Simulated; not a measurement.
**Single-point calculation of Ti₃₆SO₁₇ (part 1 of 3)**

- system: Ti₃₆SO₁₇ (defect cell, 54 atoms in the cell)
- method: DFT PBE, scalar-relativistic, plane waves, PAW, spin-polarised

The structure derives from an entry of the Crystallography Open Database.

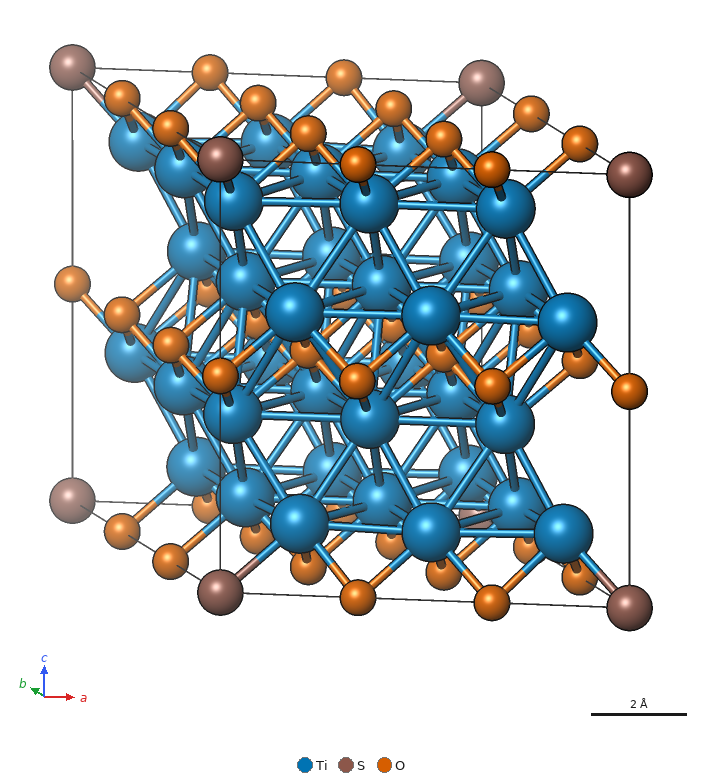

The input geometry (ball-and-stick view of the cell of the calculation, seen slightly off an axis). An atom can appear more than once, as a periodic image.

## The input
```yaml
crystal:
  lattice:
    - [8.7582, 0.0, 0.0]
    - [-4.3791, 7.584824, 0.0]
    - [0.0, 0.0, 9.426]
  atoms:
    - { symbol: Ti, position: [0.236914265, 0.1183361361, 0.1420186184], spin: 0.2 }
    - { symbol: Ti, position: [0.2227768164, 0.1112518059, 0.6312738051] }
    - { symbol: Ti, position: [0.2222412198, 0.4443878986, 0.1332362596] }
    - { symbol: Ti, position: [0.2232664145, 0.4465441108, 0.6307020092] }
    - { symbol: Ti, position: [0.2222078835, 0.7775845621, 0.1332652085] }
    - { symbol: Ti, position: [0.2232954927, 0.7765082004, 0.6306654605] }
    - { symbol: Ti, position: [0.5563372831, 0.1125555069, 0.1348331666] }
    - { symbol: Ti, position: [0.5550832862, 0.1100788778, 0.635647296] }
    - { symbol: Ti, position: [0.5562985738, 0.4435276143, 0.1347411015] }
    - { symbol: Ti, position: [0.5550929698, 0.444735625, 0.635660165] }
    - { symbol: Ti, position: [0.5554997716, 0.7776598987, 0.1332369941] }
    - { symbol: Ti, position: [0.5532158149, 0.776471252, 0.6306619377] }
    - { symbol: Ti, position: [0.8815482061, 0.118356502, 0.1420548916], spin: 0.2 }
    - { symbol: Ti, position: [0.8885235839, 0.1112313644, 0.6312604896] }
    - { symbol: Ti, position: [0.887207051, 0.4434492931, 0.1347809792] }
    - { symbol: Ti, position: [0.8897429573, 0.4447462082, 0.6356691076] }
    - { symbol: Ti, position: [0.8815066145, 0.762913314, 0.1420056121], spin: 0.2 }
    - { symbol: Ti, position: [0.8885775443, 0.7770258112, 0.6312648642] }
    - { symbol: Ti, position: [0.1113512665, 0.2226529535, 0.3686058383] }
    - { symbol: Ti, position: [0.1184484778, 0.2368618848, 0.8578275168], spin: 0.2 }
    - { symbol: Ti, position: [0.1101650928, 0.5549588543, 0.3640931647] }
    - { symbol: Ti, position: [0.1126715863, 0.5562264502, 0.8651624953] }
    - { symbol: Ti, position: [0.1113380741, 0.8884783131, 0.3685351969] }
    - { symbol: Ti, position: [0.1184411056, 0.88134124, 0.8578243427], spin: 0.2 }
    - { symbol: Ti, position: [0.4466229163, 0.2232139255, 0.3691101771] }
    - { symbol: Ti, position: [0.4445155395, 0.2220892484, 0.8666351366] }
    - { symbol: Ti, position: [0.4448285963, 0.5549743296, 0.3641241548] }
    - { symbol: Ti, position: [0.4436102705, 0.5561679036, 0.8650661745] }
    - { symbol: Ti, position: [0.4448158348, 0.8895962187, 0.3641190318] }
    - { symbol: Ti, position: [0.443634278, 0.8872010965, 0.8651127136] }
    - { symbol: Ti, position: [0.7766269495, 0.2231864819, 0.3691312746] }
    - { symbol: Ti, position: [0.7777172855, 0.2221797586, 0.8666394137] }
    - { symbol: Ti, position: [0.776604615, 0.5531752337, 0.3690989317] }
    - { symbol: Ti, position: [0.7776830482, 0.5552767121, 0.8666133993] }
    - { symbol: Ti, position: [0.7771890946, 0.888470067, 0.3686103633] }
    - { symbol: Ti, position: [0.7629543507, 0.8813462181, 0.8577671511], spin: 0.2 }
    - { symbol: S, position: [-4.53895e-05, -0.0001360895, -0.0001221598], spin: 0.2 }
    - { symbol: O, position: [-2.58691e-05, -0.0001442804, 0.4999392166] }
    - { symbol: O, position: [-1.51156e-05, 0.3362390027, -6.15027e-05] }
    - { symbol: O, position: [-5.27179e-05, 0.3343933934, 0.4999023926] }
    - { symbol: O, position: [-6.56267e-05, 0.6634979694, -6.01724e-05] }
    - { symbol: O, position: [-4.37209e-05, 0.6653449068, 0.4998642943] }
    - { symbol: O, position: [0.3363525307, -0.0001321167, -3.90742e-05] }
    - { symbol: O, position: [0.3344683804, -0.0001336779, 0.4998578418] }
    - { symbol: O, position: [0.3363601754, 0.3362404607, -6.32972e-05] }
    - { symbol: O, position: [0.3344559796, 0.3343864341, 0.4999089313] }
    - { symbol: O, position: [0.333344952, 0.6665608415, 8.60343e-05] }
    - { symbol: O, position: [0.3332390394, 0.6664940322, 0.4966890152] }
    - { symbol: O, position: [0.6635822163, -0.0001447771, -5.11415e-05] }
    - { symbol: O, position: [0.6654241617, -0.0001577521, 0.4999138795] }
    - { symbol: O, position: [0.6666242713, 0.333137082, -0.0001725776] }
    - { symbol: O, position: [0.6666259271, 0.3331813094, 0.5030390377] }
    - { symbol: O, position: [0.6635704276, 0.6634828738, -0.0001117179] }
    - { symbol: O, position: [0.6654213893, 0.6653108532, 0.4999155234] }
magnetization:
  spin_polarized: true
basis:
  ecutwfc: 420
  fft_grid_basis: typed
kpoints:
  mp_grid: { grid: [3, 3, 1] }
hamiltonian:
  xc: pbe
  pseudopotentials: { kind: paw }
scf:
  occupations: { method: gaussian, width: 0.05 }
output:
  forces: true
  stress: false
  eigenvalues: true
  bader: true
  write_density: true
  volumetric_format: npy
  populations: true
```

Hardware: 8 threads of Arm Neoverse N1, 98 GiB of memory available, shared host.

Command:
```bash
dft run input.yaml --threads 8 --pin off --max-ram 16384MiB --backend cpu --events-out ev --progress --plain --runs-dir out
```

## What the program printed
```
Engine: dft, aarch64-unknown-linux-gnu
Pseudopotentials: kind: paw
Pseudopotential: Ti, paw, valence charge 12, recommended cutoff 420 eV (normal), Ti.paw
Pseudopotential: S, paw, valence charge 6, recommended cutoff 420 eV (normal), S.paw
Pseudopotential: O, paw, valence charge 6, recommended cutoff 420 eV (normal), O.paw
Functional definition: PBE
  parameter kappa = 0.804
  parameter beta = 0.06672455060314922
  exchange = pbe_x(kappa = kappa, mu = beta*pi^2/3)
  correlation = pbe_c(beta = beta)
Crystal: 54 atoms, lattice volume = 626.164 Å³
Basis set: ecut = 420 eV, 12253 PW (Γ), exchange–correlation on 120×120×128 points (8 copies of the dense FFT grid, shifted against one another)
Bands: 325, of which v1, the nominal top of the filled ones, is band 270 counted from 1 (269 counted from 0)
Symmetry: 1 space group operations
Space group: P1 (ITA 1), of the structure as read, at distance tolerance 8.6e-5 Å
Magnetic group: BNS 1.1 (UNI 1), of the structure as read, at distance tolerance 8.6e-5 Å
k-points: 5 of 9 (time reversal used)
Non-local potential: Ti, projectors of the file, l = 0: 3, l = 1: 2, l = 2: 3, l = 3: 1
Non-local potential: S, projectors of the file, l = 0: 2, l = 1: 2, l = 2: 2
Non-local potential: O, projectors of the file, l = 0: 2, l = 1: 2, l = 2: 1
PAW form: soft (Blöchl's): semilocal exchange-correlation on the pseudo side does not see the compensation charge
PAW one-centre angular grid: Ti, 590 points (default); XC on 64 Gauss nodes
PAW one-centre angular grid: S, 110 points (default); XC on 64 Gauss nodes
PAW one-centre angular grid: O, 110 points (default); XC on 64 Gauss nodes
Initial density: superposition of atomic densities (chi_scale 0.1, normalization cell, long waves kept (reshape's long-wave potential 0.17 eV rms))
Starting moments: Σ|m| = 1.4 μB on 7 of 54 sites
Initial wavefunctions: pseudopotential atomic-orbital guess
Functional: x = pbe(κ = 0.804, μ = 0.2195149727645171), c = pbe(β = 0.06672455060314922)
SCF iter   1: F=—  HF=-100650.494636 eV  |F-HF|=—  |Δ(HF+E_count)|=         —  Δρ=8.58e-2 (↑8.54e-2 ↓8.58e-2)  dr2=3.62e2  dr2_m=1.05e-1  M=0.028 μB ∫|m|=0.210 μB  β_m=0.30  ethr=3.10e-3  ⟨swp⟩=5.0  Hψ=13067  notcnv=0  defer=7
Mixer restart at iter 1: flushing history
preconditioner: auto → Resta (q_TF=auto, 2.662 Å⁻¹)  ε∞=13.3  [insulator: Δε(μ)=0.068 eV  Ē_g=6.715 eV  σ=0.050 eV  W_gap=0.65  n_scr=210 (ndim 8)  ℏωp=23.6 eV  f_vac=0.000  D(μ)=13.15/eV (n_scr^D=70)  ε∞_Penn≈13.3]
spin=Collinear: Resta preconditioning applied to the charge; magnetization (m = ρ↑ − ρ↓) channel mixes plain (no charge-response kernel on spin).
SCF iter   2: F=—  HF=-100607.542285 eV  |F-HF|=—  |Δ(HF+E_count)|=    4.30e1  Δρ=3.05e-2 (↑2.98e-2 ↓3.05e-2)  dr2=9.24e1  dr2_m=5.13e-2  M=0.063 μB ∫|m|=0.201 μB  β_m=0.37  ethr=3.10e-3  ⟨swp⟩=3.8  Hψ=6115  notcnv=0  defer=438
preconditioner: auto → Kerker (q_TF=auto, 2.662 Å⁻¹)  [metal: Δε(μ)=0.025 eV  Ē_g=7.507 eV  σ=0.050 eV  W_gap=0.27  n_scr=210 (ndim 8)  ℏωp=23.6 eV  f_vac=0.000  D(μ)=22.41/eV (n_scr^D=162)]
spin=Collinear: Kerker preconditioning applied to the charge; magnetization (m = ρ↑ − ρ↓) channel mixes plain (no charge-response kernel on spin).
SCF iter   3: F=—  HF=-100596.820111 eV  |F-HF|=—  |Δ(HF+E_count)|=    1.07e1  Δρ=1.96e-2 (↑1.93e-2 ↓1.96e-2)  dr2=4.02e1  dr2_m=1.46e-2  M=0.031 μB ∫|m|=0.171 μB  β_m=0.55  ethr=3.10e-3  ⟨swp⟩=3.0  Hψ=4878  notcnv=0  defer=496
SCF iter   4: F=—  HF=-100586.229891 eV  |F-HF|=—  |Δ(HF+E_count)|=    1.06e1  Δρ=7.39e-3 (↑7.38e-3 ↓7.39e-3)  dr2=2.34e0  dr2_m=5.58e-4  M=-0.009 μB ∫|m|=0.048 μB  β_m=0.62  ethr=3.10e-3  ⟨swp⟩=4.1  Hψ=5313  notcnv=0  defer=482
SCF iter   5: F=—  HF=-100586.274220 eV  |F-HF|=—  |Δ(HF+E_count)|=   4.43e-2  Δρ=6.47e-3 (↑6.47e-3 ↓6.43e-3)  dr2=2.20e0  dr2_m=1.74e-4  M=-0.006 μB ∫|m|=0.017 μB  β_m=0.56  ethr=4.33e-4  ⟨swp⟩=4.0  Hψ=6095  notcnv=0  defer=470
SCF iter   6: F=—  HF=-100586.274313 eV  |F-HF|=—  |Δ(HF+E_count)|=   9.27e-5  Δρ=1.79e-3 (↑1.77e-3 ↓1.79e-3)  dr2=1.14e-1  dr2_m=3.40e-5  M=-0.003 μB ∫|m|=0.011 μB  β_m=0.70  ethr=4.07e-4  ⟨swp⟩=2.9  Hψ=3877  notcnv=0  defer=470
SCF iter   7: F=—  HF=-100586.287458 eV  |F-HF|=—  |Δ(HF+E_count)|=   1.31e-2  Δρ=8.48e-4 (↑8.44e-4 ↓8.48e-4)  dr2=2.83e-2  dr2_m=1.15e-6  M=-0.001 μB ∫|m|=0.004 μB  β_m=0.69  ethr=2.12e-5  ⟨swp⟩=2.0  Hψ=4285  notcnv=0  defer=470
SCF iter   8: F=—  HF=-100586.286653 eV  |F-HF|=—  |Δ(HF+E_count)|=   8.05e-4  Δρ=5.67e-4 (↑5.67e-4 ↓5.65e-4)  dr2=1.50e-2  dr2_m=1.01e-7  M=-0.000 μB ∫|m|=0.003 μB  β_m=0.61  ethr=5.24e-6  ⟨swp⟩=2.0  Hψ=4276  notcnv=0  defer=470
SCF iter   9: F=—  HF=-100586.286688 eV  |F-HF|=—  |Δ(HF+E_count)|=   3.53e-5  Δρ=2.82e-4 (↑2.80e-4 ↓2.82e-4)  dr2=2.86e-3  dr2_m=6.00e-8  M=-0.000 μB ∫|m|=0.003 μB  β_m=0.63  ethr=2.78e-6  ⟨swp⟩=1.7  Hψ=3688  notcnv=0  defer=470
SCF iter  10: F=—  HF=-100586.286768 eV  |F-HF|=—  |Δ(HF+E_count)|=   8.00e-5  Δρ=1.46e-4 (↑1.46e-4 ↓1.46e-4)  dr2=9.47e-4  dr2_m=2.80e-8  M=-0.000 μB ∫|m|=0.002 μB  β_m=0.60  ethr=5.29e-7  ⟨swp⟩=2.0  Hψ=4188  notcnv=0  defer=470
SCF iter  11: F=—  HF=-100586.286685 eV  |F-HF|=—  |Δ(HF+E_count)|=   8.28e-5  Δρ=6.64e-5 (↑6.64e-5 ↓6.52e-5)  dr2=1.60e-4  dr2_m=2.64e-8  M=-0.000 μB ∫|m|=0.001 μB  β_m=0.55  ethr=1.75e-7  ⟨swp⟩=2.0  Hψ=4232  notcnv=0  defer=470
SCF iter  12: F=—  HF=-100586.286682 eV  |F-HF|=—  |Δ(HF+E_count)|=   3.21e-6  Δρ=2.49e-5 (↑2.49e-5 ↓2.41e-5)  dr2=2.04e-5  dr2_m=1.15e-8  M=-0.000 μB ∫|m|=0.001 μB  β_m=0.78  ethr=2.97e-8  ⟨swp⟩=2.0  Hψ=4022  notcnv=0  defer=470
SCF iter  13: F=—  HF=-100586.286924 eV  |F-HF|=—  |Δ(HF+E_count)|=   2.42e-4  Δρ=2.13e-5 (↑2.13e-5 ↓2.12e-5)  dr2=3.83e-5  dr2_m=1.41e-9  M=-0.000 μB ∫|m|=0.000 μB  β_m=0.78  ethr=3.78e-9  ⟨swp⟩=2.2  Hψ=4778  notcnv=0  defer=470
SCF iter  14: F=—  HF=-100586.286922 eV  |F-HF|=—  |Δ(HF+E_count)|=   1.89e-6  Δρ=9.03e-6 (↑9.03e-6 ↓8.83e-6)  dr2=3.32e-6  dr2_m=5.48e-10  M=-0.000 μB ∫|m|=0.000 μB  β_m=0.85  ethr=3.78e-9  ⟨swp⟩=2.0  Hψ=3806  notcnv=0  defer=470
SCF iter  15: F=—  HF=-100586.286922 eV  |F-HF|=—  |Δ(HF+E_count)|=   2.90e-7  Δρ=8.75e-6 (↑8.75e-6 ↓8.74e-6)  dr2=4.65e-6  dr2_m=1.98e-10  M=-0.000 μB ∫|m|=0.000 μB  β_m=0.85  ethr=6.14e-10  ⟨swp⟩=2.0  Hψ=4328  notcnv=0  defer=470
SCF iter  16: F=—  HF=-100586.286921 eV  |F-HF|=—  |Δ(HF+E_count)|=   3.22e-7  Δρ=3.20e-6 (↑3.20e-6 ↓3.12e-6)  dr2=5.23e-7  dr2_m=6.81e-11  M=-0.000 μB ∫|m|=0.000 μB  β_m=0.74  ethr=6.14e-10  ⟨swp⟩=2.0  Hψ=3768  notcnv=0  defer=470
SCF iter  17: F=—  HF=-100586.286921 eV  |F-HF|=—  |Δ(HF+E_count)|=   1.23e-8  Δρ=2.45e-6 (↑2.38e-6 ↓2.45e-6)  dr2=2.60e-7  dr2_m=9.14e-12  M=0.000 μB ∫|m|=0.000 μB  β_m=0.58  ethr=9.69e-11  ⟨swp⟩=2.0  Hψ=4446  notcnv=0  defer=470
SCF iter  18: F=-100586.286921 eV  HF=-100586.286921 eV  |F-HF|=7.09e-9  |Δ(HF+E_count)|=   2.59e-8  Δρ=4.21e-7 (↑4.16e-7 ↓4.21e-7)  dr2=8.53e-9  dr2_m=6.11e-12  M=-0.000 μB ∫|m|=0.000 μB  ethr=1.85e-11  ⟨swp⟩=15.2  Hψ=15998  notcnv=0
SCF 1 converged in 18 iterations: F = -100586.286921 eV  dr2 = 8.53e-9
  greatest PAW one-centre occupation: 0.999 electrons in one spin orbital (limit 2), on the Ti atom at site 10 (counted from 0), in its partial waves of l = 0
```

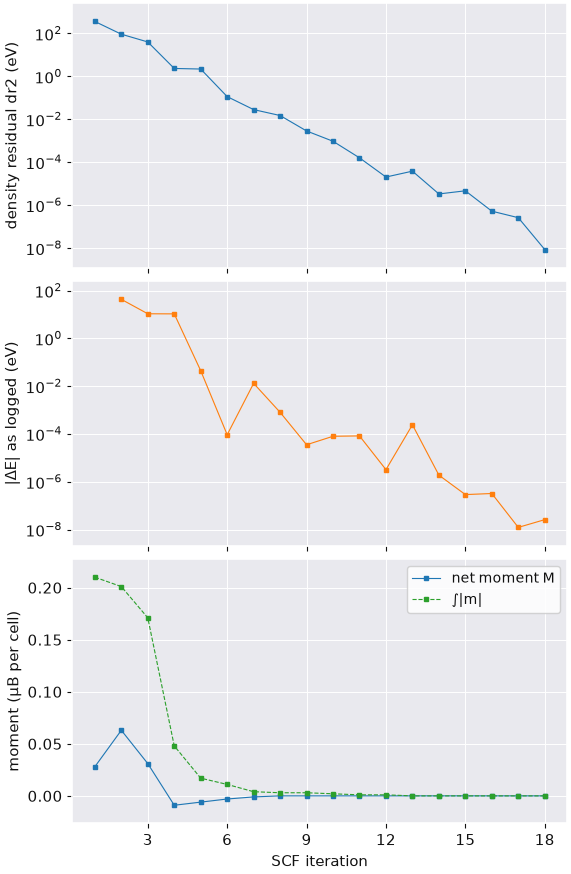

Convergence of the self-consistent field: density residual dr2, size of the energy change and magnetic moment against the SCF iteration. The residual falls almost steadily, with no more than small rises. The net moment stays at 0.0 μB per cell, and ∫|m| falls to zero.

Cost: the run behind this (54 atoms in its input) took 6.7 min of wall time on 8 threads of Arm Neoverse N1. The machine was shared, so the time is rough. The program was a development build.
